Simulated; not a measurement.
```
Si Li
1.0
     3.86754    0.00000    0.00000
     0.00000    3.86754    0.00000
     0.00000    0.00000   19.61151
Si Li
4 1
Direct
  0.00000 0.50000 0.20396
  0.00000 0.00000 0.27369
  0.50000 0.00000 0.34523
  0.50000 0.50000 0.41361
  0.50000 0.00000 0.49146
```

A point of a scan over the structure, not its minimum; PAW files of the earlier set (soft_1); the program warned that a starting moment wasn't kept; spin-polarised, but the moments vanished.

Theory: DFT PBE, scalar-relativistic, plane waves, PAW.

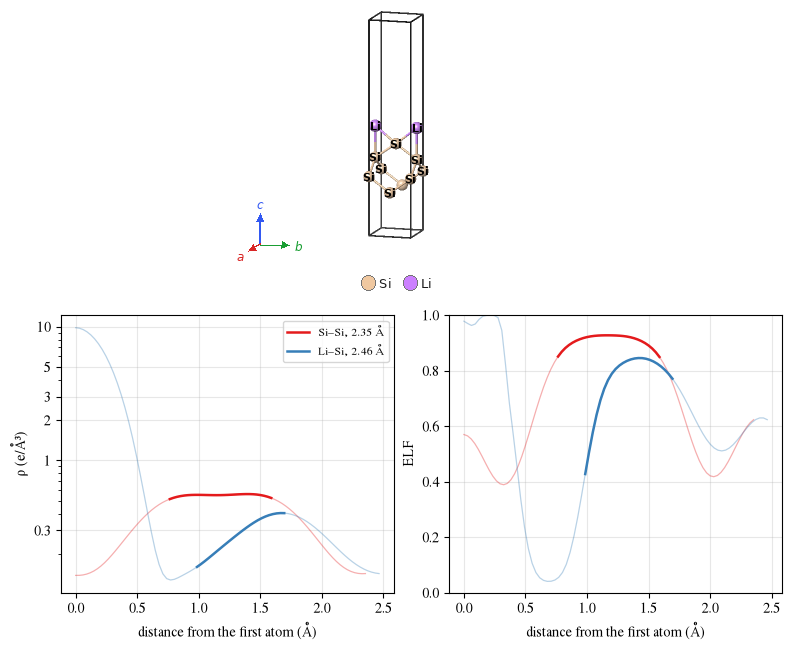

LiSi4 (slab). Valence electron density and ELF along straight lines between neighbouring atoms. Thin, pale parts lie inside the atomic spheres. The structure is drawn too.

In a PAW calculation such maps are meaningful between the atoms, not at the nuclei.

**What can be read from the curves?**

Si–Si (2.35 Å): ρ is about 0.55 e/Å³ halfway; the ELF peaks at about 0.95 between the atoms.
Li–Si (2.46 Å): ρ at the midpoint is about 0.24 e/Å³; the ELF peaks at about 0.85 in the valence shell of Si, 1.0 Å from its nucleus, and is about 0.80 at the midpoint.

Run time: the PBE relaxation behind this (5 atoms in its input) took 1.7 min of wall time on one thread of Intel Xeon at 2.7 GHz, with a peak memory of 0.53 GiB. The command was `dft run input.yaml --threads 1 --pin off --max-ram 3072MiB --backend cpu --events-out ev --progress --plain --runs-dir out`. The host was shared with other jobs. The program was a development build.
